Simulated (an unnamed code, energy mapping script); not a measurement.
**MnHO2 monolayer: J from the energies of magnetic orders**

Wanted: the magnetic order of MnHO2 monolayer, its couplings and an estimate of its ordering temperature, by PBE+U with a computed U.

Program: the unnamed code. Level of theory: PBE with U on Mn d by linear response, ortho-atomic projectors; plane waves, U on orthogonalised atomic orbitals unless named otherwise, collinear spin, no spin–orbit coupling. Results are calculated unless marked as measured.

## Step 1: The starting structure

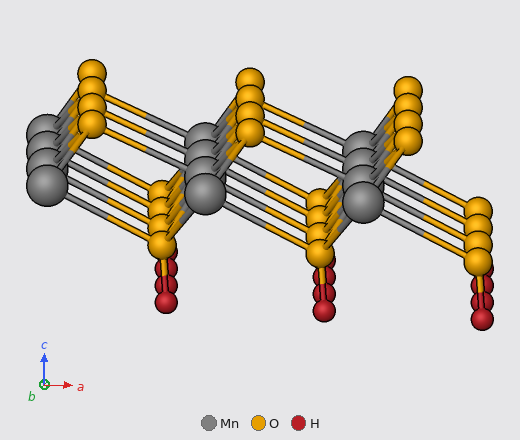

The cell as given, nearly edge on (manganese grey, oxygen orange, hydrogen red). 3×4×1 cells are drawn.

The cell holds 4 atoms: 1 Mn, 2 O and 1 H. Cell: a = 3.177 Å, b = 2.888 Å, c = 18.055 Å, α = 90.0°, β = 90.0°, γ = 117.0°. It derives from MnHO2. one layer cut from the bulk crystal, unrelaxed, 15 A of vacuum. Vacuum lies along c.

The cell comes from a database of computed structures, and need not be the one that the compound takes in experiment.

With a computed U no number in the result is fitted to experiment, though U carries the errors of its own one-shot run.

## Step 2: Computing U

A small shift of the shell's potential moves charge, once with all else frozen (χ₀) and once with the crystal screening it (χ); U is the difference of their inverses, taken as matrices. The response is summed over a mesh of wavevectors, so that a shifted site feels less of its own images.

Contents of input.yaml:

```yaml
crystal:
  lattice:
    - [3.17684992, 5.8e-08, 0.0]
    - [-2.62564784, 5.145010082, 0.0]
    - [0.0, 0.0, 18.054585]
  atoms:
    - { symbol: Mn, position: [0.053683, 0.0134205, 0.531876], spin: 4.5 }
    - { symbol: Mn, position: [0.053683, 0.5134205, 0.531876], spin: -4.5 }
    - { symbol: O, position: [0.779624, 0.19490575, 0.472568] }
    - { symbol: O, position: [0.779624, 0.69490575, 0.472568] }
    - { symbol: O, position: [0.336483, 0.3341205, 0.584593] }
    - { symbol: O, position: [0.336483, 0.8341205, 0.584593] }
    - { symbol: H, position: [0.806098, 0.20152425, 0.415407] }
    - { symbol: H, position: [0.806098, 0.70152425, 0.415407] }
magnetization:
  spin_polarized: true
kpoints:
  mp_grid: { grid: [8, 4, 1] }
hamiltonian:
  xc: pbe
  hubbard:
    sites: [{ species: Mn, l: d, u_eff: linear-response }]
    projectors: ortho-atomic
    lr: { qmesh: [2, 1, 1], qmesh_shift: [0.5, 0.5, 0.0] }
scf:
  occupations: { method: fermi_dirac, width: 0.05 }
output:
  eigenvalues: true
```

The run is started by

```sh
dft run input.yaml --threads 4 --pin off --max-ram 8192MiB --backend cpu --events-out ev --progress --plain --runs-dir out
```

Numbers of over 12 decimals in the logs are rounded to 6 here.

The program printed:

```text
Engine: dft, aarch64-unknown-linux-gnu
Pseudopotentials: kind: paw
Pseudopotential: Mn, paw, valence charge 15, recommended cutoff 420 eV (normal), Mn.paw
Pseudopotential: O, paw, valence charge 6, recommended cutoff 420 eV (normal), O.paw
Pseudopotential: H, paw, valence charge 1, recommended cutoff 420 eV (normal), H.paw
Functional definition: PBE
  parameter kappa = 0.804
  parameter beta = 0.066725
  exchange = pbe_x(kappa = kappa, mu = beta*pi^2/3)
  correlation = pbe_c(beta = beta)
davidson cushion auto → off  (block headroom 13 ≥ Hubbard manifold empty extent 5; pin scf.eigensolver.cushion to override)
LR-U cycle 1: input U_eff = [0.000, 0.000] eV
Crystal: 8 atoms, lattice volume = 295.101 Å³
Basis set: ecut = 420 eV, 5785 PW (Γ)
Bands: 41, of which v1, the nominal top of the filled ones, is band 28 counted from 1 (27 counted from 0)
Symmetry: 1 space group operations
Space group: P1 (ITA 1), of the structure as read, at distance tolerance 6.7e-5 Å
Magnetic group: BNS 1.3 (UNI 3), of the structure as read, at distance tolerance 6.7e-5 Å
k-points: 18 of 32 (time reversal used)
Non-local potential: Mn, projectors of the file, l = 0: 3, l = 1: 2, l = 2: 3, l = 3: 1
Non-local potential: O, projectors of the file, l = 0: 2, l = 1: 2, l = 2: 1
Non-local potential: H, projectors of the file, l = 0: 2, l = 1: 1
PAW form: soft (Blöchl's): semilocal exchange-correlation on the pseudo side does not see the compensation charge
PAW one-centre angular grid: Mn, 590 points (default); XC on 64 Gauss nodes
PAW one-centre angular grid: O, 110 points (default); XC on 64 Gauss nodes
PAW one-centre angular grid: H, 110 points (default); XC on 64 Gauss nodes
Initial density: superposition of atomic densities (neutral atoms: chi_scale 0, normalization atom)
Starting moments: Σ|m| = 9 μB on 2 of 8 sites
Starting magnetic order: antiferromagnet; a translation exchanges its spin sublattices: spin-degenerate at every k-point
Initial wavefunctions: pseudopotential atomic-orbital guess
Functional: x = pbe(κ = 0.804, μ = 0.219515), c = pbe(β = 0.066725)
iter 1 solved again at ethr=4.84e-2 eV; its pass at ethr=1.00e-1 eV (dr2=2.71e1 eV) is discarded
SCF iter   1: F=—  HF=-10104.056295 eV  |F-HF|=—  |Δ(HF+E_count)|=         —  Δρ=4.91e-2 (↑4.91e-2 ↓4.91e-2)  dr2=2.70e1  dr2_m=1.28e0  M=0.000 μB ∫|m|=7.919 μB  β_m=0.30  ethr=4.84e-2  ⟨swp⟩=2.2  Hψ=3864  notcnv=0
preconditioner: auto → Resta (q_TF=auto, 2.068 Å⁻¹)  ε∞=2.0  [insulator: Δε(μ)=0.968 eV  Ē_g=13.582 eV  σ=0.050 eV  W_gap=1.00  n_scr=34 (ndim 8)  ℏωp=13.7 eV  f_vac=0.685  D(μ)=0.00/eV (n_scr^D=0)  ε∞_Penn≈2.0  vacuum switching on, ρ_ref=1.3e-2 e/Å³]
spin=Collinear: Resta preconditioning applied to the charge; magnetization (m = ρ↑ − ρ↓) channel mixes plain (no charge-response kernel on spin).
SCF iter   2: F=—  HF=-10099.124112 eV  |F-HF|=—  |Δ(HF+E_count)|=    4.93e0  Δρ=2.72e-2 (↑2.72e-2 ↓2.72e-2)  dr2=5.26e0  dr2_m=7.34e-1  M=0.000 μB ∫|m|=7.526 μB  β_m=0.30  ethr=4.82e-2  ⟨swp⟩=4.9  Hψ=1670  notcnv=0  defer=29
SCF iter   3: F=—  HF=-10098.795516 eV  |F-HF|=—  |Δ(HF+E_count)|=   3.29e-1  Δρ=1.67e-2 (↑1.67e-2 ↓1.67e-2)  dr2=1.82e0  dr2_m=3.70e-1  M=0.000 μB ∫|m|=7.728 μB  β_m=0.30  ethr=9.40e-3  ⟨swp⟩=4.8  Hψ=1883  notcnv=0  defer=42
SCF iter   4: F=—  HF=-10098.657201 eV  |F-HF|=—  |Δ(HF+E_count)|=   1.38e-1  Δρ=1.22e-2 (↑1.22e-2 ↓1.22e-2)  dr2=3.13e-1  dr2_m=2.54e-1  M=0.000 μB ∫|m|=7.589 μB  β_m=0.30  ethr=3.25e-3  ⟨swp⟩=5.7  Hψ=1765  notcnv=0  defer=21
SCF iter   5: F=—  HF=-10098.695934 eV  |F-HF|=—  |Δ(HF+E_count)|=   3.87e-2  Δρ=7.42e-3 (↑7.42e-3 ↓7.42e-3)  dr2=6.12e-2  dr2_m=1.28e-1  M=0.000 μB ∫|m|=7.616 μB  β_m=1.00  ethr=5.60e-4  ⟨swp⟩=5.2  Hψ=1763  notcnv=0  defer=24
iter 6 solved again at ethr=5.86e-6 eV; its pass at ethr=1.09e-4 eV (dr2=3.28e-3 eV) is discarded
SCF iter   6: F=—  HF=-10098.769848 eV  |F-HF|=—  |Δ(HF+E_count)|=   7.39e-2  Δρ=9.63e-4 (↑9.63e-4 ↓9.63e-4)  dr2=3.24e-3  dr2_m=1.32e-3  M=0.000 μB ∫|m|=7.591 μB  β_m=0.30  ethr=5.86e-6  ⟨swp⟩=3.5  Hψ=3524  notcnv=0  defer=10
SCF iter   7: F=—  HF=-10098.775674 eV  |F-HF|=—  |Δ(HF+E_count)|=   5.83e-3  Δρ=7.85e-4 (↑7.85e-4 ↓7.85e-4)  dr2=8.14e-4  dr2_m=1.47e-3  M=0.000 μB ∫|m|=7.576 μB  β_m=0.30  ethr=5.78e-6  ⟨swp⟩=4.2  Hψ=1567  notcnv=0  defer=13
Mixer restart at iter 7: flushing history
spin-set hold released at iteration 7 (site moments contracting): the magnetisation degrees of freedom join the quasi-Newton model from the next iteration; the mixer history was flushed
[...]
SCF 1 converged in 18 iterations: F = -10098.784905 eV  dr2 = 6.05e-12
[...]
LR-U reference ψ shed before the perturbed-orbit SCFs — 0.13 GiB of wavefunction and exchange-operator storage released
NSCF: frozen V_eff on 18 k-points
NSCF: frozen V_eff on 64 k-points
DFPT response loops at q = (0.25, -0.5, 0) (fractional): preconditioner auto → none (partly filled bands, converged f_vac=0.715); β = 0.30; Broyden in place of MSR1
LR-U cycle 1: largest |computed − input| of the U and V asked for = 5.3228 eV
LR-U result after 1 cycle(s), on the 2×1×1 q mesh at shift [0.5, 0.5, 0]:
  orbit [0]: n₀ = 5.3016, χ₀ = -0.4176 eV⁻¹, χ = -0.1295 eV⁻¹, U = 5.323 eV, projected Ū = 5.323 eV over the magnetic orbit of site 0 (written back: yes)
  orbit [1]: n₀ = 5.3016, χ₀ = -0.4176 eV⁻¹, χ = -0.1295 eV⁻¹, U = 5.323 eV, projected Ū = 5.323 eV over the magnetic orbit of site 0 (written back: yes)
  q = [0.2500, -0.5000, 0.0000], weight 1.0000: sites [0] shifted on 32 pairs of k-points with 41 bands, 9 passes, the loops' stops and last bands leave some 5.4e-5 eV⁻¹ in χ
[...]
spin=Collinear: Resta preconditioning applied to the charge; magnetization (m = ρ↑ − ρ↓) channel mixes plain (no charge-response kernel on spin).
[...]
spin-set hold released at iteration 15 (site moments contracting): the magnetisation degrees of freedom join the quasi-Newton model from the next iteration; the mixer history was flushed
[...]
SCF 2 converged in 22 iterations: F = -10094.016825 eV  dr2 = 6.32e-9
SCF converged after 22 iterations
an eigenvalue changed by more than its tolerance at an iteration that met the thresholds in force, so the SCF went on 1 time: the last check found none over its tolerance
Magnetization: 0.0000 μB (28.0000 up, 28.0000 down)
Absolute magnetization: 8.5850 μB (∫|ρ↑−ρ↓|, with the PAW one-centre terms)
Spin contamination: 4.2045 ħ² per cell (⟨S²⟩ above its minimum at these occupations)
Per-site moments (μB) at R_I (Å): [(3.397371, 0.786090), (-3.397371, 0.786090), (0.011723, 0.426828), (-0.011723, 0.426828), (-0.043367, 0.786090), (0.043367, 0.786090), (0.00112706, 0.426828), (-0.00112706, 0.426828)]
Free energy (F): -10094.016825 eV
Harris-Foulkes:  -10094.016825 eV  (|F-HF|=8.93e-10)
Internal energy: -10094.016795 eV  (E = F + TS)
E sigma→0 (E₀):  -10094.016810 eV
Entropy (-TS):   -0.000030 eV (-0.004 meV/atom)
Fermi energy:    -1.157584 eV
--- Per-component energies (eV) ---
  E_band       = -1272.216005
  E_kinetic    = 1320.768313
  E_local      = -41989.875250  (includes V_loc(G=0)·N_el)
  E_nonlocal   = 688.163315
  E_hartree    = 20076.021754
  E_xc         = -535.100207
  E_vxc        = -683.494990  (∫ρ·V_xc dr)
  E_hubbard    = 4.089878  (on-site DFT+U / exact-exchange correction)
  E_vhub       = -19.208970  (the Hubbard potential's part of the band-sum identity)
  E_paw        = -3235.039128  (= ΣΔE_a)
  E_vpaw       = -740.611796  (= ΣTr[D̂ρ^β])
  E_aug_tail   = 0.007412  (compensation charges beyond the density's cutoff)
  E_ewald      = 13576.947116
  E_smearing   = -0.000030  (= −TS)
  E_closure    = 0.000000  (closes the sum)
  Σ components = -10094.016825   (vs F -10094.016825, Δ=0.00e0)
--- Band table (eV; the first three rows and the last of 36) ---
  k-point 0 ↑: bands = [... 24 lower, -3.3959, -3.0636, -2.7877, -1.5804, -0.7762, 0.2253, 2.0961, 2.3819, ... 9 higher]
  k-point 1 ↑: bands = [... 24 lower, -3.3484, -2.8805, -2.6896, -1.6169, -0.4901, 0.0015, 1.7896, 2.2870, ... 9 higher]
  k-point 2 ↑: bands = [... 24 lower, -3.2470, -2.7641, -2.4870, -1.7330, -0.4273, 0.3368, 0.7306, 2.2834, ... 9 higher]
  k-point 17 ↓: bands = [... 24 lower, -3.7118, -3.1147, -2.6597, -2.1331, -0.4062, 1.9359, 2.2506, 2.5733, ... 9 higher]
Occupation matrices written to <dir>
```

Run time: 83 s. Hardware: 4 threads of Arm Neoverse V1, shared host; peak memory 1.8 GiB.

The response of each shell:

| site | electrons | χ₀ (1/eV) | χ (1/eV) | U (eV) |
| --- | --- | --- | --- | --- |
| Mn1 | 5.302 | -0.4176 | -0.1295 | 5.32 |
| Mn2 | 5.302 | -0.4176 | -0.1295 | 5.32 |

For Mn1 the on-site elements alone give 1/χ₀ − 1/χ = 5.33 eV, the inverses of the full matrices 5.32 eV, and the program reports 5.32 eV. The state, moments and gap printed next belong to the closing SCF at this U.

The mean over each element's sites is typed into the runs below, where the first set of runs used U = 4 eV on Mn d, ortho-atomic projectors.

## Step 3: A run to fix the orbital filling

A corrected shell can settle in several orbital fillings. One parallel run, with an occupation width a fifth wider than the orders use, therefore is to supply the occupation matrices. All orders start from them.

Contents of input.yaml:

```yaml
crystal:
  lattice:
    - [3.17684992, 5.8e-08, 0.0]
    - [-1.31282392, 2.572505041, 0.0]
    - [0.0, 0.0, 18.054585]
  atoms:
    - { symbol: Mn, position: [0.053683, 0.026841, 0.531876], spin: 4.5 }
    - { symbol: O, position: [0.779624, 0.3898115, 0.472568] }
    - { symbol: O, position: [0.336483, 0.668241, 0.584593] }
    - { symbol: H, position: [0.806098, 0.4030485, 0.415407] }
magnetization:
  spin_polarized: true
kpoints:
  mp_grid: { grid: [10, 10, 1] }
hamiltonian:
  xc: pbe
  hubbard:
    sites: [{ species: Mn, l: d, u_eff: 5.32 }]
    projectors: ortho-atomic
scf:
  occupations: { method: fermi_dirac, width: 0.06 }
output:
  eigenvalues: true
```

The program printed:

```text
[...]
Crystal: 4 atoms, lattice volume = 147.550 Å³
Basis set: ecut = 420 eV, 2909 PW (Γ)
Bands: 21, of which v1, the nominal top of the filled ones, is band 14 counted from 1 (13 counted from 0)
Symmetry: 2 space group operations
[...]
k-points: 31 of 100 (time reversal used)
[...]
Starting moments: Σ|m| = 4.5 μB on 1 of 4 sites
[...]
SCF iter   1: F=—  HF=-5049.484089 eV  |F-HF|=—  |Δ(HF+E_count)|=         —  Δρ=4.75e-2 (↑4.47e-2 ↓4.75e-2)  dr2=1.32e1  dr2_m=3.44e-1  M=4.000 μB ∫|m|=4.411 μB  β_m=0.30  ethr=3.10e-3  ⟨swp⟩=7.1  Hψ=7023  notcnv=0
[...]
SCF iter  15: F=-5047.028411 eV  HF=-5047.028411 eV  |F-HF|=1.51e-8  |Δ(HF+E_count)|=   6.38e-8  Δρ=3.91e-6 (↑3.91e-6 ↓2.37e-6)  dr2=2.24e-8  dr2_m=7.10e-9  M=3.999 μB ∫|m|=4.396 μB  ethr=1.33e-10  ⟨swp⟩=1.0  Hψ=3684  notcnv=0
SCF 1 converged in 15 iterations: F = -5047.028411 eV  dr2 = 2.24e-8
[...]
SCF converged after 15 iterations
Magnetization: 3.9989 μB (15.9994 up, 12.0006 down)
Absolute magnetization: 4.4034 μB (∫|ρ↑−ρ↓|, with the PAW one-centre terms)
[...]
Per-site moments (μB) at R_I (Å): [(3.451233, 0.786090), (0.00444282, 0.426828), (-0.133938, 0.786090), (0.00530711, 0.426828)]
Free energy (F): -5047.028411 eV
[...]
Internal energy: -5047.027305 eV  (E = F + TS)
E sigma→0 (E₀):  -5047.027858 eV
Entropy (-TS):   -0.001106 eV (-0.277 meV/atom)
Fermi energy:    -0.869573 eV
[...]
--- Band table (eV; the first three rows and the last of 62) ---
  k-point 0 ↑: bands = [... 10 lower, -6.4617, -6.4251, -4.1366, -3.7269, -2.6446, -0.9777, -0.7426, 0.7460, ... 3 higher]
  k-point 1 ↑: bands = [... 10 lower, -6.5937, -6.4408, -4.2213, -3.8487, -2.5086, -1.1104, -0.5483, 0.4922, ... 3 higher]
  k-point 2 ↑: bands = [... 10 lower, -6.8597, -6.4286, -4.4577, -3.8666, -2.4472, -1.4461, -0.3210, 0.4034, ... 3 higher]
  k-point 30 ↓: bands = [... 10 lower, -3.9067, -3.2611, 1.9492, 2.4608, 3.0484, 3.1624, 3.5588, 3.5679, ... 3 higher]
Occupation matrices written to <dir>
```

Elapsed: 8.9 s, on 4 threads; peak memory 0.49 GiB.

Read from the output:

```yaml
final_state: ferromagnetic
electrons_in_the_corrected_shells: 5.137 e
largest_moment: 3.451 μB
```

## Step 4: Parallel start in cell A (8 atoms)

The parallel order is the zero of energy for this cell and mesh.

Contents of input.yaml:

```yaml
crystal:
  lattice:
    - [3.17684992, 5.8e-08, 0.0]
    - [-2.62564784, 5.145010082, 0.0]
    - [0.0, 0.0, 18.054585]
  atoms:
    - { symbol: Mn, position: [0.053683, 0.0134205, 0.531876], spin: 4.5 }
    - { symbol: Mn, position: [0.053683, 0.5134205, 0.531876], spin: 4.5 }
    - { symbol: O, position: [0.779624, 0.19490575, 0.472568] }
    - { symbol: O, position: [0.779624, 0.69490575, 0.472568] }
    - { symbol: O, position: [0.336483, 0.3341205, 0.584593] }
    - { symbol: O, position: [0.336483, 0.8341205, 0.584593] }
    - { symbol: H, position: [0.806098, 0.20152425, 0.415407] }
    - { symbol: H, position: [0.806098, 0.70152425, 0.415407] }
magnetization:
  spin_polarized: true
kpoints:
  mp_grid: { grid: [9, 5, 1] }
hamiltonian:
  xc: pbe
  hubbard:
    sites:
      - { species: Mn, l: d, u_eff: 5.32 }
      - { site: 0, l: d, u_eff: 5.32, starting_ns: [{ spin: up, occupation_matrix: mn1_major }, { spin: down, occupation_matrix: mn1_minor }] }
      - { site: 1, l: d, u_eff: 5.32, starting_ns: [{ spin: up, occupation_matrix: mn1_major }, { spin: down, occupation_matrix: mn1_minor }] }
    projectors: ortho-atomic
    occupation_matrices:
      mn1_major:
        matrix:
          - [0.996, -0.001, 0.0, -0.002, -0.002]
          - [-0.001, 0.938, 0.097, 0.067, -0.054]
          - [0.0, 0.097, 0.797, -0.138, 0.097]
          - [-0.002, 0.067, -0.138, 0.901, 0.065]
          - [-0.002, -0.054, 0.097, 0.065, 0.943]
      mn1_minor:
        matrix:
          - [0.058, -0.009, -0.004, 0.004, 0.006]
          - [-0.009, 0.106, -0.037, -0.018, 0.047]
          - [-0.004, -0.037, 0.16, 0.075, -0.037]
          - [0.004, -0.018, 0.075, 0.124, -0.014]
          - [0.006, 0.047, -0.037, -0.014, 0.115]
scf:
  occupations: { method: fermi_dirac, width: 0.05 }
output:
  eigenvalues: true
```

The program printed:

```text
[...]
Crystal: 8 atoms, lattice volume = 295.101 Å³
Basis set: ecut = 420 eV, 5785 PW (Γ)
Bands: 41, of which v1, the nominal top of the filled ones, is band 28 counted from 1 (27 counted from 0)
Symmetry: 2 space group operations
[...]
k-points: 23 of 45 (time reversal used)
[...]
Starting moments: Σ|m| = 9 μB on 2 of 8 sites
[...]
SCF iter   1: F=—  HF=-10100.277676 eV  |F-HF|=—  |Δ(HF+E_count)|=         —  Δρ=5.35e-2 (↑5.35e-2 ↓4.64e-2)  dr2=2.97e1  dr2_m=9.51e-1  M=8.000 μB ∫|m|=8.380 μB  β_m=0.30  ethr=3.10e-3  ⟨swp⟩=8.0  Hψ=8694  notcnv=0  defer=18
[...]
SCF iter   9: F=—  HF=-10094.054491 eV  |F-HF|=—  |Δ(HF+E_count)|=   2.00e-3  Δρ=2.07e-4 (↑2.07e-4 ↓1.23e-4)  dr2=8.84e-5  dr2_m=6.55e-5  M=7.999 μB ∫|m|=8.809 μB  β_m=0.30  ethr=1.70e-7  ⟨swp⟩=2.0  Hψ=3154  notcnv=0  defer=139
[...]
spin-set hold released at iteration 9 (settled: charge residual and site-moment steps within their bounds): the magnetisation degrees of freedom join the quasi-Newton model from the next iteration; the mixer history was flushed
SCF iter  10: F=—  HF=-10094.055529 eV  |F-HF|=—  |Δ(HF+E_count)|=   1.04e-3  Δρ=1.54e-4 (↑1.54e-4 ↓1.38e-4)  dr2=8.13e-6  dr2_m=5.36e-5  M=7.999 μB ∫|m|=8.808 μB  β_m=0.65  ethr=1.58e-7  ⟨swp⟩=2.5  Hψ=3201  notcnv=0  defer=139
[...]
SCF iter  16: F=-10094.056720 eV  HF=-10094.056720 eV  |F-HF|=2.15e-9  |Δ(HF+E_count)|=   5.10e-7  Δρ=5.20e-6 (↑5.20e-6 ↓4.57e-6)  dr2=2.57e-8  dr2_m=5.83e-8  M=7.999 μB ∫|m|=8.792 μB  ethr=1.79e-10  ⟨swp⟩=15.2  Hψ=9220  notcnv=0
SCF 1 converged in 16 iterations: F = -10094.056720 eV  dr2 = 2.57e-8
[...]
SCF converged after 16 iterations
Magnetization: 7.9987 μB (31.9993 up, 24.0007 down)
Absolute magnetization: 8.8073 μB (∫|ρ↑−ρ↓|, with the PAW one-centre terms)
[...]
Per-site moments (μB) at R_I (Å): [(3.451304, 0.786090), (3.451304, 0.786090), (0.00445515, 0.426828), (0.00445515, 0.426828), (-0.133596, 0.786090), (-0.133596, 0.786090), (0.00530673, 0.426828), (0.00530673, 0.426828)]
Free energy (F): -10094.056720 eV
[...]
Internal energy: -10094.055577 eV  (E = F + TS)
E sigma→0 (E₀):  -10094.056148 eV
Entropy (-TS):   -0.001143 eV (-0.143 meV/atom)
Fermi energy:    -0.862739 eV
[...]
--- Specified on-site occupations, and those of the state reported ---
  electrons in the specified blocks: 10.2760 specified, 10.2747 found
  site 0 (l=d) ↑: largest change of an orbital's occupation 0.0011; electrons 4.5750 specified, 4.5746 found; spectral distance 0.0010
[...]
site 0 (l=d) ↓: largest change of an orbital's occupation 0.0009; electrons 0.5630 specified, 0.5627 found; spectral distance 0.0011
[...]
--- Band table (eV; the first three rows and the last of 46) ---
  k-point 0 ↑: bands = [... 24 lower, -5.2009, -4.7046, -4.1330, -3.7224, -3.4555, -2.6394, -1.6237, -0.9726, ... 9 higher]
  k-point 1 ↑: bands = [... 24 lower, -4.8509, -4.3817, -4.2174, -3.8444, -3.3338, -2.5033, -1.6315, -1.1051, ... 9 higher]
  k-point 2 ↑: bands = [... 24 lower, -4.5452, -4.4534, -4.0335, -3.8624, -2.8472, -2.4418, -1.6261, -1.4408, ... 9 higher]
  k-point 22 ↓: bands = [... 24 lower, 1.5747, 2.1999, 2.3129, 2.4526, 2.9836, 2.9877, 3.0708, 3.1024, ... 9 higher]
Occupation matrices written to <dir>
```

Elapsed: 23 s, on 4 threads; peak memory 0.87 GiB; 91 s of CPU time.

Spin moment in the sphere by atom:

| atom | spin moment in the sphere (μB) |
| --- | --- |
| Mn1 | 3.45 |
| Mn2 | 3.45 |
| O3 | 0.00 |
| O4 | 0.00 |
| O5 | -0.13 |
| O6 | -0.13 |
| H7 | 0.01 |
| H8 | 0.01 |

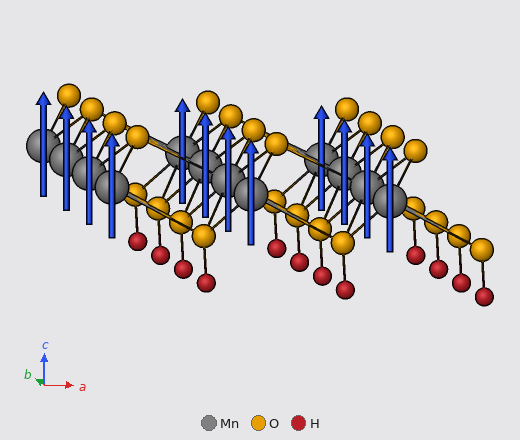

Spin moment in the sphere as arrows, the longest 3.45 μB. Up and down stand for the sign. Arrows give size and sign along the axis of quantisation, drawn up and down the page. 3×2×1 cells are drawn.

The run ends ferromagnetic.

(Continued in part 2 of 3.)

[Logs and program files are shortened in this print: banners, set-up blocks, solver, clock and traceback lines can be left out without a mark of their own.]

[Logs are printed without paths, hosts, clocks, repeated set-up lines and the standing remarks that a program may print on its own settings, such as how far it seeks lower states.]

[Hosts, paths, dates, database ids (printed as entryN), source tags and the programs' standing remarks are cut or masked in the printed files.]

[Where a cell is said to come from a database of computed structures, the database is the Materials Project.]
